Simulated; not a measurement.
**SiC (P6_3mc): B_C, q = +1**

One charge state (+1) of a substitutional impurity in SiC (P6_3mc), run in a cell of 108 host atoms with 1 C taken out and 1 B put in.

Calculated with an electronic-structure code; plane-wave PAW DFT, r2SCAN and HSE06; relaxation and single points of a defect supercell at fixed charge in a uniform background.

## Step 1: Set-up

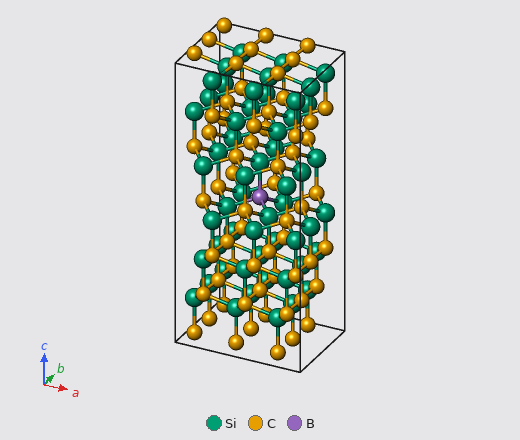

The starting structure, seen slightly off an axis (silicon teal, carbon orange, boron purple). Bonds to atoms that aren't drawn are left out. Some periodic images of atoms are drawn too.

The cell holds 108 atoms: 54 Si, 53 C and 1 B. Cell: a = 9.236 Å, b = 9.236 Å, c = 15.108 Å, α = 90.0°, β = 90.0°, γ = 120.0°. It derives from SiC (space group P6_3mc). Nearest the centre at fractional (0.556, 0.444, 0.542): B59 at 0.00 Å, Si89 at 1.89 Å, Si53 at 1.89 Å, Si101 at 1.89 Å, Si51 at 1.89 Å, C23 at 3.08 Å, C47 at 3.08 Å, C11 at 3.08 Å. The cell carries charge +1.

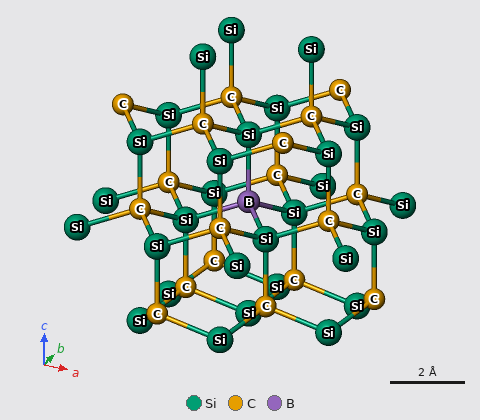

The atoms within 5 Å of the centre.

Screening for the image-charge correction: ε∞ = (7.09, 7.09, 7.35), ε0 = (10.43, 10.43, 10.95), computed on the host (DFPT, PBEsol, on the r2SCAN cell), and a cell off the functional's own equilibrium shifts the ionic part.

The cell's shortest repeat is 9.2 Å.

## Step 2: Relaxing the atoms, r2SCAN

Each atom starts 0.05 Å or so off its site in a random direction: a symmetric start keeps its symmetry, and would miss off-centre moves and Jahn–Teller distortions. Forces are taken at one point at (¼, ¼, ¼). The cell holds 1 electron fewer than the neutral one, with a uniform background that keeps it neutral on the whole.

Contents of qp1.relax/input.yaml:

```yaml
crystal:
  lattice:
    - [3.07866498, 0.0, 0.0]
    - [-1.53933249, 2.66620208, 0.0]
    - [0.0, 0.0, 15.1078644]
  atoms:
    - { symbol: Si, position: [0.333333, 0.666667, 0.832985] }
    - { symbol: Si, position: [0.666667, 0.333333, 0.332985] }
    - { symbol: Si, position: [0.666667, 0.333333, 0.666501] }
    - { symbol: Si, position: [0.333333, 0.666667, 0.166501] }
    - { symbol: Si, position: [0.0, 0.0, 0.499722] }
    - { symbol: Si, position: [0.0, 0.0, 0.999722] }
    - { symbol: C, position: [0.0, 0.0, 0.874367] }
    - { symbol: C, position: [0.0, 0.0, 0.374367] }
    - { symbol: C, position: [0.333333, 0.666667, 0.707997] }
    - { symbol: C, position: [0.666667, 0.333333, 0.207997] }
    - { symbol: C, position: [0.666667, 0.333333, 0.541528] }
    - { symbol: C, position: [0.333333, 0.666667, 0.041528] }
  supercell: [3, 3, 1]
  defects: [{ substitution: { at: 58, symbol: B } }]
total_charge: 1
basis:
  ecutwfc: 500
  xc_grid: 2
hamiltonian:
  xc: r2scan
  pseudopotentials: { kind: paw, paw: { folder: soft_1 } }
kpoints:
  mp_grid: { grid: [1, 1, 1], shift: [0.25, 0.25, 0.25] }
scf:
  occupations: { method: fixed }
  max_iter: 80
output:
  forces: true
  charged_corrections:
    epsilon: [7.09, 7.09, 7.35]
    static_epsilon: [10.43, 10.43, 10.95]
    defect_position: [0.555556, 0.444444, 0.541529]
relax:
  f_tol: 0.02
  max_steps: 60
  random_displacement: { amplitude: 0.05, seed: 110 }
checkpoint:
  write: "../qp1.relax.run"
  compress: false
  write_wavefunctions: true
  write_every: 100000
```

Started as:

```console
dft run input.yaml --threads 8 --pin off --max-ram 18841MiB --backend cpu --events-out ev --progress --plain --runs-dir out
```

Numbers of over 12 decimals in the logs are rounded to 6 here.

The program printed:

```text
[... repeated set-up lines and file paths are left out, and long positions are rounded to six places ...]
Engine: dft, aarch64-unknown-linux-gnu
Pseudopotentials: kind: paw
Pseudopotential: Si, paw, valence charge 4, recommended cutoff 500 eV (meta_gga), soft_1/Si.paw
Pseudopotential: C, paw, valence charge 4, recommended cutoff 500 eV (meta_gga), soft_1/C.paw
Pseudopotential: B, paw, valence charge 3, recommended cutoff 500 eV (meta_gga), soft_1/B.paw
Functional definition: r2SCAN
  parameter k0 = 0.174
  parameter k1 = 0.065
  parameter a1 = 4.9479
  exchange = r2scan_x(k0 = k0, k1 = k1, a1 = a1)
  correlation = r2scan_c
Crystal: 108 atoms, lattice volume = 1116.095 Å³
Basis set: ecut = 500 eV, 28399 PW (Γ), exchange–correlation on 144×144×240 points (8 copies of the dense FFT grid, shifted against one another)
Bands: 323, of which v1, the nominal top of the filled ones, is band 215 counted from 1 (214 counted from 0)
Symmetry: 1 space group operations
k-points: 1
Non-local potential: Si, projectors of the file, l = 0: 2, l = 1: 2, l = 2: 1
Non-local potential: C, projectors of the file, l = 0: 2, l = 1: 2, l = 2: 1
Non-local potential: B, projectors of the file, l = 0: 2, l = 1: 2, l = 2: 1
PAW form: soft (Blöchl's): semilocal exchange-correlation on the pseudo side does not see the compensation charge
PAW frozen core: Si, regenerated for the run's functional (the file was generated under x = pbe(κ = 0.804, μ = 0.219515), c = pbe(β = 0.066725))
PAW frozen core: C, regenerated for the run's functional (the file was generated under x = pbe(κ = 0.804, μ = 0.219515), c = pbe(β = 0.066725))
PAW frozen core: B, regenerated for the run's functional (the file was generated under x = pbe(κ = 0.804, μ = 0.219515), c = pbe(β = 0.066725))
PAW one-centre angular grid: Si, 302 points (default); XC on 160 Gauss nodes
PAW one-centre angular grid: C, 302 points (default); XC on 219 of its mesh's 2255 points in the sphere
PAW one-centre angular grid: B, 302 points (default); XC on 223 of its mesh's 2233 points in the sphere
Initial density: superposition of atomic densities (chi_scale 0.1, normalization cell, long waves kept (reshape's long-wave potential 0.20 eV rms))
Initial wavefunctions: pseudopotential atomic-orbital guess
Functional: x = r2scan, c = r2scan; τ floored in thin density (d = 2e-4 eV/Å³)
SCF iter   1: F=—  HF=-48103.158137 eV  |F-HF|=—  |Δ(HF+E_count)|=         —  Δρ=1.32e-1  dr2=2.46e2  dr2_τ=2.70e1  ethr=3.10e-3  ⟨swp⟩=5.0  Hψ=1111  notcnv=0  defer=102
preconditioner: auto → Resta (q_TF=auto, 2.327 Å⁻¹)  ε∞=3.9  [insulator: Δε(μ)=0.115 eV  Ē_g=13.606 eV  n_scr=244 (ndim 8)  ℏωp=23.0 eV  f_vac=0.000  ε∞_Penn≈3.9]
SCF iter   2: F=—  HF=-48042.451333 eV  |F-HF|=—  |Δ(HF+E_count)|=    6.07e1  Δρ=4.92e-2  dr2=2.65e1  dr2_τ=2.65e0  ethr=3.10e-3  ⟨swp⟩=3.0  Hψ=677  notcnv=0  defer=102
SCF iter   3: F=—  HF=-48043.865200 eV  |F-HF|=—  |Δ(HF+E_count)|=    1.41e0  Δρ=1.99e-2  dr2=5.44e0  dr2_τ=1.50e-1  ethr=3.10e-3  ⟨swp⟩=2.0  Hψ=506  notcnv=0  defer=105
SCF iter   4: F=—  HF=-48044.530126 eV  |F-HF|=—  |Δ(HF+E_count)|=   6.65e-1  Δρ=1.07e-2  dr2=4.86e0  dr2_τ=1.05e-1  ethr=1.26e-3  ⟨swp⟩=3.0  Hψ=391  notcnv=0  defer=105
SCF iter   5: F=—  HF=-48044.143757 eV  |F-HF|=—  |Δ(HF+E_count)|=   3.86e-1  Δρ=3.37e-3  dr2=2.13e-1  dr2_τ=1.07e-2  ethr=1.13e-3  ⟨swp⟩=3.0  Hψ=335  notcnv=0  defer=106
SCF iter   6: F=—  HF=-48044.117140 eV  |F-HF|=—  |Δ(HF+E_count)|=   2.66e-2  Δρ=1.61e-3  dr2=3.07e-2  dr2_τ=6.35e-4  ethr=4.96e-5  ⟨swp⟩=3.0  Hψ=387  notcnv=0  defer=106
SCF iter   7: F=—  HF=-48044.116547 eV  |F-HF|=—  |Δ(HF+E_count)|=   5.92e-4  Δρ=9.31e-4  dr2=2.24e-2  dr2_τ=8.52e-4  ethr=7.15e-6  ⟨swp⟩=3.0  Hψ=392  notcnv=0  defer=106
SCF iter   8: F=—  HF=-48044.114867 eV  |F-HF|=—  |Δ(HF+E_count)|=   1.68e-3  Δρ=2.51e-4  dr2=1.20e-3  dr2_τ=5.91e-5  ethr=5.20e-6  ⟨swp⟩=4.0  Hψ=424  notcnv=0  defer=106
SCF iter   9: F=—  HF=-48044.114398 eV  |F-HF|=—  |Δ(HF+E_count)|=   4.69e-4  Δρ=1.21e-4  dr2=2.26e-4  dr2_τ=6.10e-6  ethr=2.78e-7  ⟨swp⟩=2.0  Hψ=324  notcnv=0  defer=106
SCF iter  10: F=—  HF=-48044.114377 eV  |F-HF|=—  |Δ(HF+E_count)|=   2.07e-5  Δρ=3.79e-5  dr2=4.56e-5  dr2_τ=1.32e-6  ethr=5.26e-8  ⟨swp⟩=2.0  Hψ=383  notcnv=0  defer=106
SCF iter  11: F=-48044.114374 eV  HF=-48044.114375 eV  |F-HF|=4.23e-7  |Δ(HF+E_count)|=   2.54e-6  Δρ=9.68e-6  dr2=1.32e-6  dr2_τ=7.06e-8  ethr=2.33e-9  ⟨swp⟩=4.0  Hψ=919  notcnv=0
SCF 1 converged in 11 iterations: F = -48044.114374 eV  dr2 = 1.32e-6
  greatest PAW one-centre occupation: 0.670 electrons in one spin orbital (limit 2), on the C atom at site 56 (counted from 0), in its partial waves of l = 0
relax step   1: F+E_penalty+E_count = -48044.11437432 eV  Δ(F+E_penalty+E_count) = +0.000e0 eV  max|allowed force component| = 2.262e0 eV/Å  Δτ_max = 0.0000 Å  (11 SCF iters, dr2 threshold 1.00e-5 eV, accepted)
[... the SCF cycles and remarks between the steps are left out from here to the last step ...]
relax step   2: F+E_penalty+E_count = -48046.82740766 eV  Δ(F+E_penalty+E_count) = -2.713e0 eV  max|allowed force component| = 1.226e0 eV/Å  Δτ_max = 0.0642 Å  (7 SCF iters, dr2 threshold 1.00e-4 eV, accepted)
relax step   3: F+E_penalty+E_count = -48047.74004982 eV  Δ(F+E_penalty+E_count) = -9.126e-1 eV  max|allowed force component| = 5.249e-1 eV/Å  Δτ_max = 0.0932 Å  (6 SCF iters, dr2 threshold 9.40e-5 eV, accepted)
relax step   4: F+E_penalty+E_count = -48047.75096355 eV  Δ(F+E_penalty+E_count) = -1.091e-2 eV  max|allowed force component| = 6.452e-1 eV/Å  Δτ_max = 0.0886 Å  (6 SCF iters, dr2 threshold 5.05e-5 eV, accepted)
relax step   5: F+E_penalty+E_count = -48047.70532641 eV  Δ(F+E_penalty+E_count) = +4.564e-2 eV  max|allowed force component| = 8.761e-1 eV/Å  Δτ_max = 0.1121 Å  (6 SCF iters, dr2 threshold 7.62e-5 eV, rejected (line search))
relax step   6: F+E_penalty+E_count = -48047.79410740 eV  Δ(F+E_penalty+E_count) = -4.314e-2 eV  max|allowed force component| = 2.651e-1 eV/Å  Δτ_max = 0.0561 Å  (8 SCF iters, accepted)
relax step   7: F+E_penalty+E_count = -48047.81091843 eV  Δ(F+E_penalty+E_count) = -1.681e-2 eV  max|allowed force component| = 2.157e-1 eV/Å  Δτ_max = 0.0200 Å  (6 SCF iters, dr2 threshold 1.19e-5 eV, accepted)
relax step   8: F+E_penalty+E_count = -48047.82709889 eV  Δ(F+E_penalty+E_count) = -1.618e-2 eV  max|allowed force component| = 2.951e-1 eV/Å  Δτ_max = 0.0410 Å  (6 SCF iters, dr2 threshold 7.85e-6 eV, accepted)
relax step   9: F+E_penalty+E_count = -48047.84148065 eV  Δ(F+E_penalty+E_count) = -1.438e-2 eV  max|allowed force component| = 3.002e-1 eV/Å  Δτ_max = 0.0376 Å  (5 SCF iters, dr2 threshold 5.77e-5 eV, accepted)
relax step  10: F+E_penalty+E_count = -48047.62689060 eV  Δ(F+E_penalty+E_count) = +2.146e-1 eV  max|allowed force component| = 1.270e0 eV/Å  Δτ_max = 0.1934 Å  (6 SCF iters, dr2 threshold 9.01e-5 eV, rejected (line search))
relax step  11: F+E_penalty+E_count = -48047.86281892 eV  Δ(F+E_penalty+E_count) = -2.134e-2 eV  max|allowed force component| = 1.155e-1 eV/Å  Δτ_max = 0.0370 Å  (9 SCF iters, accepted)
relax step  12: F+E_penalty+E_count = -48047.85679621 eV  Δ(F+E_penalty+E_count) = +6.023e-3 eV  max|allowed force component| = 3.254e-1 eV/Å  Δτ_max = 0.0438 Å  (7 SCF iters, dr2 threshold 1.98e-6 eV, rejected (line search))
relax step  13: F+E_penalty+E_count = -48047.86748734 eV  Δ(F+E_penalty+E_count) = -4.668e-3 eV  max|allowed force component| = 9.995e-2 eV/Å  Δτ_max = 0.0123 Å  (8 SCF iters, accepted)
relax step  14: F+E_penalty+E_count = -48047.86618298 eV  Δ(F+E_penalty+E_count) = +1.304e-3 eV  max|allowed force component| = 1.152e-1 eV/Å  Δτ_max = 0.0113 Å  (6 SCF iters, dr2 threshold 1.48e-6 eV, rejected (line search))
relax step  15: F+E_penalty+E_count = -48047.86836992 eV  Δ(F+E_penalty+E_count) = -8.826e-4 eV  max|allowed force component| = 2.001e-2 eV/Å  Δτ_max = 0.0056 Å  (7 SCF iters, accepted)
relax step  16: F+E_penalty+E_count = -48047.86548410 eV  Δ(F+E_penalty+E_count) = +2.886e-3 eV  max|allowed force component| = 9.678e-2 eV/Å  Δτ_max = 0.0117 Å  (7 SCF iters, rejected (line search))
SCF iter   1: F=—  HF=-48047.870295 eV  |F-HF|=—  |Δ(HF+E_count)|=         —  Δρ=7.65e-4  dr2=1.02e-2  dr2_τ=3.85e-3  ethr=2.15e-5  ⟨swp⟩=5.0  Hψ=564  notcnv=0  defer=106
SCF iter   2: F=—  HF=-48047.869145 eV  |F-HF|=—  |Δ(HF+E_count)|=   1.15e-3  Δρ=3.58e-4  dr2=1.43e-3  dr2_τ=6.29e-5  ethr=2.36e-6  ⟨swp⟩=3.0  Hψ=495  notcnv=0  defer=106
SCF iter   3: F=—  HF=-48047.868913 eV  |F-HF|=—  |Δ(HF+E_count)|=   2.32e-4  Δρ=1.71e-4  dr2=3.72e-4  dr2_τ=6.92e-6  ethr=3.32e-7  ⟨swp⟩=2.0  Hψ=383  notcnv=0  defer=105
SCF iter   4: F=—  HF=-48047.868906 eV  |F-HF|=—  |Δ(HF+E_count)|=   7.55e-6  Δρ=6.81e-5  dr2=1.41e-4  dr2_τ=4.26e-6  ethr=8.66e-8  ⟨swp⟩=2.0  Hψ=383  notcnv=0  defer=105
SCF iter   5: F=—  HF=-48047.868932 eV  |F-HF|=—  |Δ(HF+E_count)|=   2.64e-5  Δρ=2.13e-5  dr2=3.91e-6  dr2_τ=2.04e-7  ethr=3.28e-8  ⟨swp⟩=2.0  Hψ=280  notcnv=0  defer=104
SCF iter   6: F=—  HF=-48047.868488 eV  |F-HF|=—  |Δ(HF+E_count)|=   4.44e-4  Δρ=5.36e-6  dr2=3.72e-7  dr2_τ=2.72e-8  ethr=9.10e-10  ⟨swp⟩=2.0  Hψ=424  notcnv=0  defer=102
SCF iter   7: F=-48047.868488 eV  HF=-48047.868488 eV  |F-HF|=4.66e-10  |Δ(HF+E_count)|=   7.23e-8  Δρ=1.21e-6  dr2=1.76e-8  dr2_τ=1.55e-9  ethr=2.33e-11  ⟨swp⟩=4.0  Hψ=961  notcnv=0
SCF 17 converged in 7 iterations: F = -48047.868488 eV  dr2 = 1.76e-8
relax step  17: F+E_penalty+E_count = -48047.86848826 eV  Δ(F+E_penalty+E_count) = -1.183e-4 eV  max|allowed force component| = 9.508e-3 eV/Å  Δτ_max = 0.0037 Å  (7 SCF iters, accepted)
NSCF: frozen V_eff on 1 k-points
the band table was solved once a step of the walk had ended and its energy, with any forces and stress, was formed, with the checks that follow a solve (1726 applications of the Hamiltonian). They found nothing against the state; [...]
iter 1 solved again at ethr=4.09e-12 eV; its pass at ethr=3.10e-3 eV (dr2=1.76e-8 eV) is discarded
SCF iter   1: F=—  HF=-48047.868488 eV  |F-HF|=—  |Δ(HF+E_count)|=         —  Δρ=1.21e-6  dr2=1.77e-8  dr2_τ=1.55e-9  ethr=4.09e-12  ⟨swp⟩=1.0  Hψ=898  notcnv=0
SCF iter   2: F=-48047.868488 eV  HF=-48047.868488 eV  |F-HF|=3.54e-9  |Δ(HF+E_count)|=   4.60e-9  Δρ=6.79e-7  dr2=3.39e-9  dr2_τ=1.79e-10  ethr=4.09e-12  ⟨swp⟩=3.0  Hψ=704  notcnv=0
SCF 18 converged in 2 iterations: F = -48047.868488 eV  dr2 = 3.39e-9
NSCF: frozen V_eff on 1 k-points
the band table was solved once a step of the walk had ended and its energy, with any forces and stress, was formed, with the checks that follow a solve (1039 applications of the Hamiltonian). They found nothing against the state; [...]
SCF converged after 2 iterations
Free energy (F): -48047.868488 eV
Harris-Foulkes:  -48047.868488 eV  (|F-HF|=3.54e-9)
Internal energy: -48047.868488 eV  (E = F + TS)
E sigma→0 (E₀):  -48047.868488 eV
Fermi energy:    9.173813 eV
--- Per-component energies (eV) ---
  E_band       = 1357.056014
  E_kinetic    = 7153.516015
  E_local      = -5087.958002  (includes V_loc(G=0)·N_el)
  E_nonlocal   = 2365.739227
  E_hartree    = 1727.771621
  E_xc         = -5452.673555
  E_vxc        = -6324.805156  (∫ρ·V_xc dr)
  E_paw        = -33451.838320  (= ΣΔE_a)
  E_vpaw       = -498.847695  (= ΣTr[D̂ρ^β])
  E_aug_tail   = 0.000800  (compensation charges beyond the density's cutoff)
  E_vtau       = 293.867497  (kinetic-family band-sum trace: ∫τ·v_τ [+ j·A + Jᵃ·Aᵃ] dr)
  E_ewald      = -15296.967430
  E_core_change = -5.458845  (= ΣΔE_core)
  E_smearing   = -0.000000  (= −TS)
  E_closure    = -0.000000  (closes the sum)
  E_deformation_potential = 18.093434  (in the stress; not in F)
  Σ components = -48047.868488   (vs F -48047.868488, Δ=0.00e0)
--- Forces (eV/Å), atoms counted from 1 ---
  atom   1  Si     0.00018974     0.00018372     0.00094583
  atom   2  Si    -0.00164421    -0.00038935    -0.00170766
  [... 8 atoms left out ...]
  atom  11  C     -0.00018205     0.00017752    -0.00080371
  [... 11 atoms left out ...]
  atom  23  C     -0.00173555    -0.00039166    -0.00014388
  [... 23 atoms left out ...]
  atom  47  C     -0.00084485     0.00168680     0.00035682
  [... 3 atoms left out ...]
  atom  51  Si    -0.00712553     0.00465350    -0.00064861
  [... 1 atom left out ...]
  atom  53  Si    -0.00949413    -0.00927335    -0.00041012
  [... 5 atoms left out ...]
  atom  59  B      0.00828119     0.00020200     0.00450471
  [... 11 atoms left out ...]
  atom  71  C     -0.00014313    -0.00119310     0.00115552
  [... 17 atoms left out ...]
  atom  89  Si     0.00735522     0.00075947     0.00657613
  [... 11 atoms left out ...]
  atom 101  Si     0.00507081     0.00745773     0.00098756
  [... 5 atoms left out ...]
  atom 107  C     -0.00080056    -0.00209451    -0.00002062
  [... 1 atom left out ...]
  max |Σ_I F_I| component: 6.70e-2 eV/Å
--- Charged-cell corrections in eV (Makov–Payne, q = +1.000 e, ε = [10.430, 10.430, 10.950]) ---
  F (periodic)     = -48047.868488  (uncorrected; the corrections below are reported, never added to it)
  E_corr1          = +0.166523  (monopole, q²α_M/2ε̄L, of the cell on which ε is isotropic)
  F Makov-Payne    = -48047.701966  (F + E_corr1; no measured alignment; for a localised charge, not one spread in a band: unchecked)
  no potential alignment in this run, which stands beside a crystal: run the host's input off dft write-host-input, and read the two finished runs by dft place-levels (neither reads a slab, a wire or a sheet, whose cell leaves a vacuum)
--- Band table (eV) ---
  k-point 0: bands = ["-6.4378", "-6.1620", "-5.9904", "-5.9073", [... 315 left out ...] "18.0842", "18.1128", "18.1426", "18.1649"]
--- Relaxed structure (17 steps of the walk, 12 accepted, 0 SCFs on fresh bases) ---
  F+E_penalty+E_count = -48047.86848826 eV   max|allowed force component| = 9.508e-3 eV/Å
  atoms:
    - { symbol: Si, position: [0.111870, 0.220302, 0.833287] }
    - { symbol: Si, position: [0.219800, 0.111128, 0.331536] }
    [... 8 atoms left out ...]
    - { symbol: C, position: [0.218688, 0.108706, 0.541593] }
    [... 11 atoms left out ...]
    - { symbol: C, position: [0.219729, 0.445415, 0.541741] }
    [... 23 atoms left out ...]
    - { symbol: C, position: [0.553089, 0.110681, 0.542760] }
    [... 3 atoms left out ...]
    - { symbol: Si, position: [0.560396, 0.439349, 0.671827] }
    [... 1 atom left out ...]
    - { symbol: Si, position: [0.325469, 0.326825, 0.496482] }
    [... 5 atoms left out ...]
    - { symbol: B, position: [0.548751, 0.451127, 0.543668] }
    [... 11 atoms left out ...]
    - { symbol: C, position: [0.554116, 0.780276, 0.541738] }
    [... 17 atoms left out ...]
    - { symbol: Si, position: [0.670837, 0.327699, 0.499345] }
    [... 11 atoms left out ...]
    - { symbol: Si, position: [0.672232, 0.674379, 0.496809] }
    [... 5 atoms left out ...]
    - { symbol: C, position: [0.890858, 0.781078, 0.541626] }
    [... 1 atom left out ...]
```

The job ended after 4.3 min (8 threads of Arm Neoverse V1, shared host; peak memory 3.1 GiB).

The steps of the relaxation:

| step | energy less that of the first step (eV) | largest force component (eV/Å) |
| --- | --- | --- |
| 1 | 0.0000 | 2.2624 |
| 2 | -2.7130 | 1.2265 |
| 3 | -3.6257 | 0.5249 |
| 4 | -3.6366 | 0.6452 |
| 5 | -3.5910 | 0.8761 |
| 6 | -3.6797 | 0.2651 |
| 7 | -3.6965 | 0.2157 |
| 8 | -3.7127 | 0.2951 |
| 9 | -3.7271 | 0.3002 |
| 10 | -3.5125 | 1.2696 |
| 11 | -3.7484 | 0.1155 |
| 12 | -3.7424 | 0.3254 |
| 13 | -3.7531 | 0.1000 |
| 14 | -3.7518 | 0.1152 |
| 15 | -3.7540 | 0.0200 |
| 16 | -3.7511 | 0.0968 |
| 17 | -3.7541 | 0.0095 |

Relaxation steps 5, 10, 12, 14, 16 were tried and not accepted.

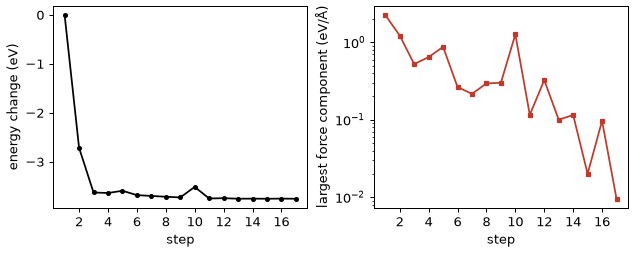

Energy and largest force along the relaxation.

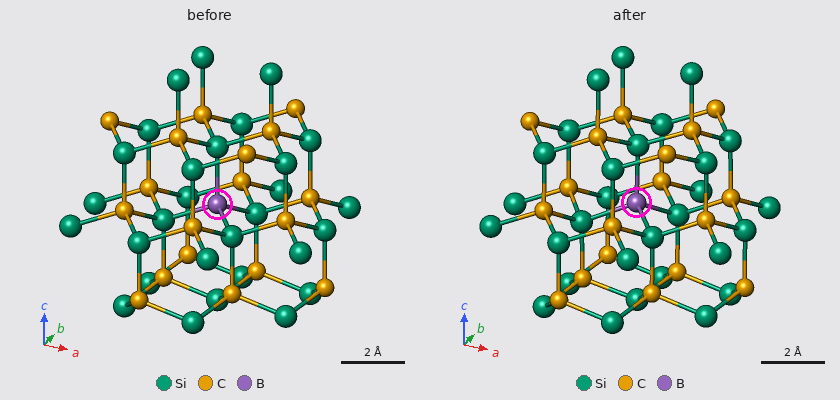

Before and after: the atoms that start within 5 Å of the centre. B59, which moves most, is ringed if it is among them.

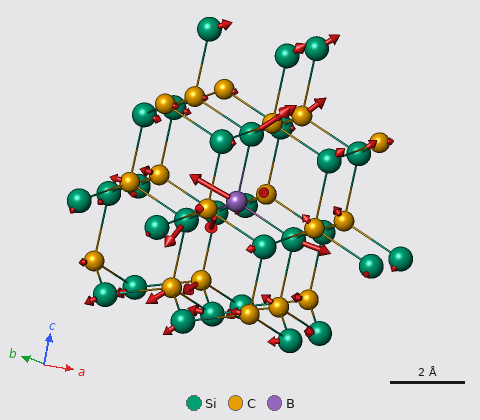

Displacements in the relaxation from the typed sites near the centre, exaggerated, the mean shift taken out; the longest in the cell stands for 0.11 Å.

The atoms that moved most (Å, from the sites as typed, ahead of the random displacement, the mean shift of all atoms taken out):

| atom | dx | dy | dz | length |
| --- | --- | --- | --- | --- |
| B59 | -0.095 | 0.057 | 0.030 | 0.114 |
| Si51 | 0.067 | -0.037 | 0.078 | 0.110 |
| Si53 | -0.043 | -0.048 | -0.051 | 0.083 |
| Si101 | 0.015 | 0.065 | -0.046 | 0.081 |
| Si89 | 0.064 | -0.041 | -0.008 | 0.076 |
| C104 | -0.016 | 0.042 | -0.035 | 0.058 |
| C56 | -0.042 | -0.003 | -0.036 | 0.055 |
| C93 | 0.038 | 0.004 | 0.039 | 0.055 |

The largest force component ends at 0.0095 eV/Å, within the tolerance of 0.02 eV/Å. The energy fell by 3.75 eV, counted from the randomly displaced start.

Neighbours of B59 at the end:

| atom | distance (Å) |
| --- | --- |
| Si101 | 1.924 |
| Si53 | 1.927 |
| Si51 | 1.945 |
| Si89 | 2.075 |
| C57 | 2.986 |
| C23 | 3.013 |
| C71 | 3.016 |
| C107 | 3.105 |
| C11 | 3.107 |
| C104 | 3.135 |
| C56 | 3.135 |
| C93 | 3.141 |
| C45 | 3.142 |
| C92 | 3.148 |
| C95 | 3.160 |
| C47 | 3.165 |

[end of part 1 of 2]

[Logs are printed without paths, hosts, clocks, repeated set-up lines and the standing remarks that a program may print on its own settings, such as how far it seeks lower states.]

[Hosts, paths, dates, database ids (printed as entryN), source tags and the programs' standing remarks are cut or masked in the printed files.]

[A defect's name tells the site on which it was built; relaxed atoms can leave that site.]

[For some hosts the program warned that the k-mesh of the response run may be too coarse for force constants and the static dielectric constant; such warnings are not shown here.]
